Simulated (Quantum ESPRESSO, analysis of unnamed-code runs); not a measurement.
## Al2O3 (R-3c), nudged elastic band: O_i by the interstitialcy path (q = 0) (Quantum ESPRESSO)

Wanted: path and barrier of a jump of O in Al2O3 (R-3c) at charge 0. The case: O_i by the interstitialcy path, in a cell of 80 host atoms with 1 O put in.

Calculated with Quantum ESPRESSO 7.5; Quantum ESPRESSO plane-wave DFT, PBEsol, GBRV 1.5 PBEsol potentials; nudged elastic band between two relaxed defect structures.

**1. The starting structure**

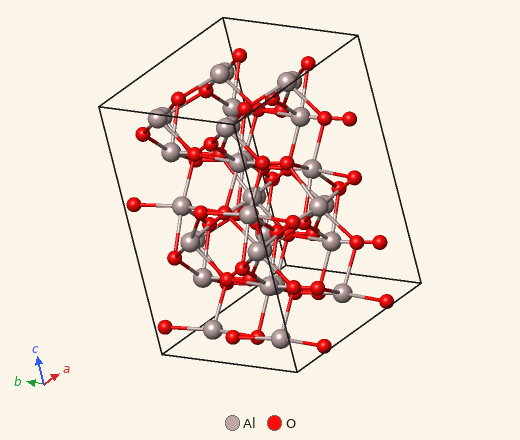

The cell as given, slightly off an axis (aluminium light grey, oxygen red).

The cell holds 81 atoms: 32 Al and 49 O. Cell: a = 10.279 Å, b = 10.279 Å, c = 10.279 Å, α = 55.4°, β = 55.4°, γ = 55.4°. It derives from Al2O3 (space group R-3c). Nearest the centre at fractional (0.511, 0.435, 0.116): O81 at 0.99 Å, O47 at 0.99 Å, Al63 at 1.64 Å, Al1 at 2.14 Å, Al44 at 2.15 Å, O59 at 2.16 Å, O10 at 2.17 Å, O28 at 2.30 Å.

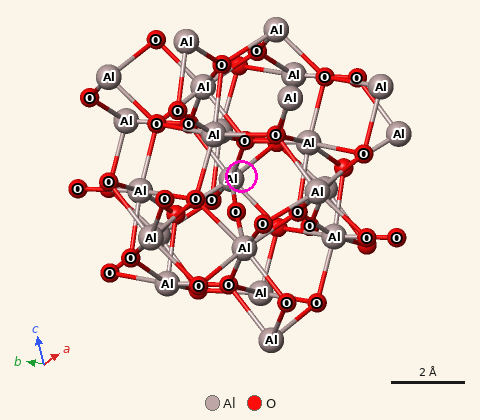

The atoms within 5 Å of the centre. A ring marks the middle of the ideal hop wherever no atom is near it.

The cell's shortest repeat is 9.6 Å.

**2. Relaxation of the start point, charge 0**

A barrier is counted from a minimum, so both ends are relaxed first. Small random displacements break the symmetry of the ideal sites, so that the defect can distort if it gains by it. A width of 0.01 eV lets levels that lie close at the Fermi energy share an electron.

A first try with fixed occupations did not converge, so this run has a small smearing.

Input file pw.in:

```
&CONTROL
  calculation = 'relax'
  prefix = 'pwscf'
  outdir = './tmp'
  pseudo_dir = './pseudo'
  tprnfor = .true.
  disk_io = 'low'
  nstep = 70
  forc_conv_thr = 0.00078
  etot_conv_thr = 0.0001
/
&SYSTEM
  ibrav = 0
  nat = 81
  ntyp = 2
  ecutwfc = 36
  ecutrho = 288
  nbnd = 199
  occupations = 'smearing'
  smearing = 'fd'
  degauss = 0.00073499
  nosym = .true.
/
&ELECTRONS
  conv_thr = 8d-08
  electron_maxstep = 100
  mixing_beta = 0.5
/
&IONS
  ion_dynamics = 'bfgs'
/
ATOMIC_SPECIES
Al    26.9815 al_pbesol_v1.uspp.F.UPF
O     15.9990 o_pbesol_v1.2.uspp.F.UPF
CELL_PARAMETERS angstrom
   4.7750098375    2.7568532680    8.6755442391
  -4.7750098375    2.7568532680    8.6755442391
   0.0000000000   -5.5137065361    8.6755442391
ATOMIC_POSITIONS crystal
Al     0.3245199248    0.3245008635    0.3205014914
Al     0.4226627848    0.4266359609    0.4264060291
Al     0.0753895768    0.0751251521    0.0701544561
Al     0.1752979221    0.1797923550    0.1744723168
O      0.2205901762    0.0257353350    0.3785665208
O      0.4715798472    0.1217429437    0.2806763445
O      0.0243823329    0.3755130827    0.2229415991
O      0.3729317147    0.2211269226    0.0316534502
O      0.1239133715    0.2764499256    0.4711948384
O      0.2749409758    0.4752133565    0.1255547027
Al     0.3203320582    0.3254508838    0.8242755939
Al     0.4250542022    0.4283128768    0.9229819831
Al     0.0747355458    0.0749282882    0.5702927278
Al     0.1755922552    0.1797313529    0.6741169621
O      0.2209031053    0.0309584567    0.8757045367
O      0.4702902879    0.1286961653    0.7762462229
O      0.0290409700    0.3779183317    0.7192201901
O      0.3727735121    0.2255007293    0.5282219740
O      0.1257993727    0.2803920716    0.9684853346
O      0.2802038546    0.4719197149    0.6215209397
Al     0.3238471111    0.8214005163    0.3274562886
Al     0.4222979707    0.9278830662    0.4274506927
Al     0.0756686947    0.5727987139    0.0710666632
Al     0.1744310306    0.6766593673    0.1739741882
O      0.2219380858    0.5299566587    0.3763414704
O      0.4734278448    0.6212429519    0.2788252637
O      0.0288521820    0.8769072586    0.2183167437
O      0.3740562814    0.7250988628    0.0249761744
O      0.1226547436    0.7766762478    0.4756337964
O      0.2789729487    0.9750998685    0.1225308697
Al     0.3249459533    0.8251481442    0.8201995903
Al     0.4293446551    0.9238501257    0.9266218107
Al     0.0714584706    0.5752249560    0.5724657106
Al     0.1724923828    0.6781854327    0.6760764643
O      0.2235858961    0.5290084184    0.8712070635
O      0.4708330105    0.6285319464    0.7777107850
O      0.0277694069    0.8763152664    0.7241413229
O      0.3747130511    0.7189705644    0.5310802950
O      0.1236175936    0.7763395995    0.9758697190
O      0.2773843934    0.9756445913    0.6224795008
Al     0.8224304252    0.3215096930    0.3272470855
Al     0.9226437817    0.4280436212    0.4279921417
Al     0.5714662916    0.0761091941    0.0721884960
Al     0.6773119948    0.1738576696    0.1789272451
O      0.7216023365    0.0270398875    0.3785341052
O      0.9748608338    0.1216207702    0.2778735905
O      0.5272462314    0.3749999358    0.2253247908
O      0.8721820513    0.2227992323    0.0271690295
O      0.6235067611    0.2785045249    0.4752782360
O      0.7792377668    0.4743753350    0.1214340002
Al     0.8203543698    0.3249460152    0.8245209461
Al     0.9239625064    0.4238584296    0.9281601924
Al     0.5722628412    0.0760295082    0.5760553603
Al     0.6732410014    0.1764990218    0.6793008942
O      0.7228326207    0.0243383309    0.8774745808
O      0.9699187933    0.1248202801    0.7815251826
O      0.5268530528    0.3741218332    0.7205842604
O      0.8753970844    0.2185014293    0.5304149504
O      0.6230427908    0.2792545212    0.9748819892
O      0.7760438328    0.4756287813    0.6231279817
Al     0.8222384467    0.8252452963    0.3267402822
Al     0.9225089758    0.9281124865    0.4277453187
Al     0.5777573730    0.5725223628    0.0725175322
Al     0.6742475618    0.6762492165    0.1794991733
O      0.7251229214    0.5255385784    0.3760162142
O      0.9755001536    0.6250782467    0.2765942930
O      0.5278662006    0.8763613814    0.2186321831
O      0.8784849300    0.7214660329    0.0273328429
O      0.6277407287    0.7762192806    0.4695481047
O      0.7755850070    0.9747071718    0.1230622002
Al     0.8237309064    0.8237731293    0.8212768389
Al     0.9231745946    0.9294090342    0.9256282998
Al     0.5720621232    0.5737861388    0.5726900656
Al     0.6726269984    0.6778913162    0.6757611644
O      0.7195653299    0.5314184611    0.8738928134
O      0.9710580980    0.6219502741    0.7801795710
O      0.5245769266    0.8763004190    0.7246232007
O      0.8734621727    0.7258553093    0.5269529190
O      0.6268593708    0.7749167185    0.9743987947
O      0.7765645834    0.9710995398    0.6238846093
O      0.4946194232    0.4989983509    0.0060583938
K_POINTS gamma
```

Command:

```sh
> OMP_NUM_THREADS=1 mpirun -n 4 pw.x -in pw.in > pw.out
```

Log:

```text
[shortened: banners, details of potentials and solvers, and blank lines are left out]
     gamma-point specific algorithms are used
     one sub-group per band group will be used
     scalapack distributed-memory algorithm (size of sub-group:  2*  2 procs)
     bravais-lattice index     =            0
     lattice parameter (alat)  =      19.4252  a.u.
     unit-cell volume          =    4624.1563 (a.u.)^3
     number of atoms/cell      =           81
     number of atomic types    =            2
     number of electrons       =       390.00
     number of Kohn-Sham states=          199
     kinetic-energy cutoff     =      36.0000  Ry
     charge density cutoff     =     288.0000  Ry
     scf convergence threshold =      8.0E-08
     mixing beta               =       0.5000
     number of iterations used =            8  plain     mixing
     energy convergence thresh.=      1.0E-04
     force convergence thresh. =      7.8E-04
     Exchange-correlation= SLA  PW   PSX  PSC
                           (   1   4  10   8   0   0   0)
     nstep                     =           70
     crystal axes: (cart. coord. in units of alat)
               a(1) = (   0.464522   0.268192   0.843974 )
               a(2) = (  -0.464522   0.268192   0.843974 )
               a(3) = (   0.000000  -0.536384   0.843974 )
     PseudoPot. # 1 for Al read from file:
     al_pbesol_v1.uspp.F.UPF
     Pseudo is Ultrasoft + core correction, Zval =  3.0
[...]
PseudoPot. # 2 for O  read from file:
     o_pbesol_v1.2.uspp.F.UPF
     Pseudo is Ultrasoft + core correction, Zval =  6.0
[...]
atomic species   valence    mass     pseudopotential
     Al                3.00    26.98150     Al( 1.00)
     O                 6.00    15.99900     O ( 1.00)
     No symmetry found
     site n.     atom                  positions (alat units)
         1        Al     tau(   1) = (   0.0000089   0.0021503   0.8182515  )
         2        Al     tau(   2) = (  -0.0018456  -0.0009422   1.0766616  )
         3        Al     tau(   3) = (   0.0001228   0.0027371   0.1862390  )
         4        Al     tau(   4) = (  -0.0020878   0.0016482   0.4469370  )
         5        O      tau(   5) = (   0.0905144  -0.1369945   0.5273926  )
         6        O      tau(   6) = (   0.1625070   0.0085741   0.7376325  )
         7        O      tau(   7) = (  -0.1631081  -0.0123336   0.5256582  )
         8        O      tau(   8) = (   0.0705167   0.1423434   0.5280847  )
[...]
number of k points=     1  Fermi-Dirac smearing, width (Ry)=  0.0007
                       cart. coord. in units 2pi/alat
        k(    1) = (   0.0000000   0.0000000   0.0000000), wk =   2.0000000
     Dense  grid:   190929 G-vectors     FFT dimensions: ( 108, 108, 108)
     Smooth grid:    67502 G-vectors     FFT dimensions: (  75,  75,  75)
     starting charge     389.9246, renormalised to     390.0000
     Self-consistent Calculation
     iteration #  1     ecut=    36.00 Ry     beta= 0.50
     total energy              =   -1798.12292611 Ry
     estimated scf accuracy    <      15.29650660 Ry
     iteration #  2     ecut=    36.00 Ry     beta= 0.50
     total energy              =   -1802.49139582 Ry
     estimated scf accuracy    <       1.76261139 Ry
     iteration #  3     ecut=    36.00 Ry     beta= 0.50
     total energy              =   -1802.59789779 Ry
     estimated scf accuracy    <       0.52188445 Ry
[...]
[... 131 further cycles ...]
[...]
estimated scf accuracy    <       0.00000002 Ry
     iteration #  9     ecut=    36.00 Ry     beta= 0.50
     total energy              =   -1802.85487921 Ry
     estimated scf accuracy    <       0.00000002 Ry
     iteration # 10     ecut=    36.00 Ry     beta= 0.50
     total energy              =   -1802.85487921 Ry
     estimated scf accuracy    <          5.4E-09 Ry
     iteration # 11     ecut=    36.00 Ry     beta= 0.50
     End of self-consistent calculation
          k = 0.0000 0.0000 0.0000 (  8449 PWs)   bands (ev):
   -11.6685 -10.8338 -10.5612 -10.4699 -10.4458 -10.4335 -10.4131 -10.4106
   -10.4094 -10.3544 -10.3514 -10.3158  -9.9098  -9.7117  -9.7080  -9.4802
    -9.4752  -9.4550  -9.3141  -9.2537  -9.2441  -9.1756  -9.0135  -8.9896
    -8.9810  -8.9794  -8.8892  -8.8884  -8.8847  -8.8681  -8.8616  -8.8512
    -8.8421  -8.8237  -8.7513  -8.7472  -8.7413  -8.7375  -8.7223  -8.7139
    -8.7103  -8.6880  -8.6846  -8.5689  -8.5114  -8.5088  -8.4608  -8.4547
    -7.6030   0.6717   0.9154   1.0614   1.0627   1.1380   1.1426   1.1858
     1.4349   1.4371   1.5391   1.5617   1.8102   1.8133   1.8441   1.9286
[...]
the Fermi energy is     9.0587 ev
!    total energy              =   -1802.85487921 Ry
     estimated scf accuracy    <          4.6E-10 Ry
     smearing contrib. (-TS)   =      -0.00203046 Ry
     internal energy E=F+TS    =   -1802.85284875 Ry
     The total energy is F=E-TS. E is the sum of the following terms:
     one-electron contribution =    -301.68231618 Ry
     hartree contribution      =     437.17186517 Ry
     xc contribution           =    -500.90922515 Ry
     ewald contribution        =   -1437.43317260 Ry
     convergence has been achieved in  11 iterations
     Forces acting on atoms (cartesian axes, Ry/au):
     atom    1 type  1   force =    -0.00024810   -0.00022194   -0.00012917
     atom    2 type  1   force =    -0.00029079   -0.00005579   -0.00002425
     atom    3 type  1   force =     0.00012866   -0.00034431    0.00001347
     atom    4 type  1   force =    -0.00009875   -0.00021118    0.00015682
     atom    5 type  2   force =    -0.00020594   -0.00012910    0.00031134
     atom    6 type  2   force =     0.00014198   -0.00016137   -0.00023591
     atom    7 type  2   force =    -0.00013439   -0.00020858    0.00002193
     atom    8 type  2   force =    -0.00007497   -0.00033928    0.00017600
[...]
Total force =     0.003160     Total SCF correction =     0.000025
     Energy error            =      3.1E-05 Ry
     Gradient error          =      6.2E-04 Ry/Bohr
     bfgs converged in  12 scf cycles and  11 bfgs steps
     (criteria: energy <  1.0E-04 Ry, force <  7.8E-04 Ry/Bohr)
     End of BFGS Geometry Optimization
     Final energy             =   -1802.8548792109 Ry
Begin final coordinates
ATOMIC_POSITIONS (crystal)
Al               0.3228326078        0.3206467920        0.3299304628
Al               0.4255679567        0.4255926350        0.4300110711
Al               0.0731783373        0.0750577918        0.0742194494
Al               0.1755285528        0.1773600256        0.1764031797
O                0.2209864430        0.0293217686        0.3748420591
O                0.4721786645        0.1254481999        0.2766380193
O                0.0238176130        0.3753625134        0.2228736214
O                0.3751637639        0.2234923542        0.0287298097
[...]
End final coordinates
   JOB DONE.
```

It took 5.8 min on 4 MPI ranks of Arm Neoverse V1, shared host; peak memory 1.4 GiB; 23 min of CPU time.

Step by step:

```csv
step,energy less that of the first step (eV)
0,0.0000
1,-1.5595
2,-2.2438
3,-2.3410
4,-2.4047
5,-2.4235
6,-2.4355
7,-2.4413
8,-2.4447
9,-2.4463
10,-2.4471
11,-2.4476
```

The atoms that moved most (Å):

| atom | dx | dy | dz | length |
| --- | --- | --- | --- | --- |
| O59 | 0.167 | 0.048 | -0.086 | 0.194 |
| O75 | 0.082 | 0.149 | 0.075 | 0.186 |
| O36 | -0.097 | 0.123 | -0.100 | 0.186 |
| O10 | -0.037 | -0.160 | -0.085 | 0.185 |
| O28 | -0.149 | -0.055 | 0.072 | 0.174 |
| O47 | 0.112 | -0.115 | 0.058 | 0.171 |
| Al12 | 0.002 | -0.019 | 0.082 | 0.084 |
| Al63 | -0.024 | -0.019 | -0.075 | 0.081 |

Neighbours of O81 at the end:

| atom | distance (Å) |
| --- | --- |
| Al63 | 1.857 |
| Al12 | 1.860 |
| O28 | 2.150 |
| O59 | 2.154 |
| O10 | 2.166 |
| O75 | 2.166 |
| O47 | 2.170 |
| O36 | 2.172 |

This step gave:

```yaml
highest_filled_level: 9.057 eV
lowest_empty_level: 9.060 eV
r_m_s_move_of_the_farther_half_of_the_atoms: 0.01961 Å
largest_move_from_the_ideal_geometry_of_this_structure_a_common_shift_of_the_far_atoms_taken_out: 0.1949 Å
```

The relaxation gained 2.448 eV and ended with a largest force component of 0.016 eV/Å.

(Continued in part 2 of 3.)

[Logs are printed without paths, hosts, clocks, repeated set-up lines and the standing remarks that a program may print on its own settings, such as how far it seeks lower states.]

[Hosts, paths, dates, database ids (printed as entryN), source tags and the programs' standing remarks are cut or masked in the printed files.]
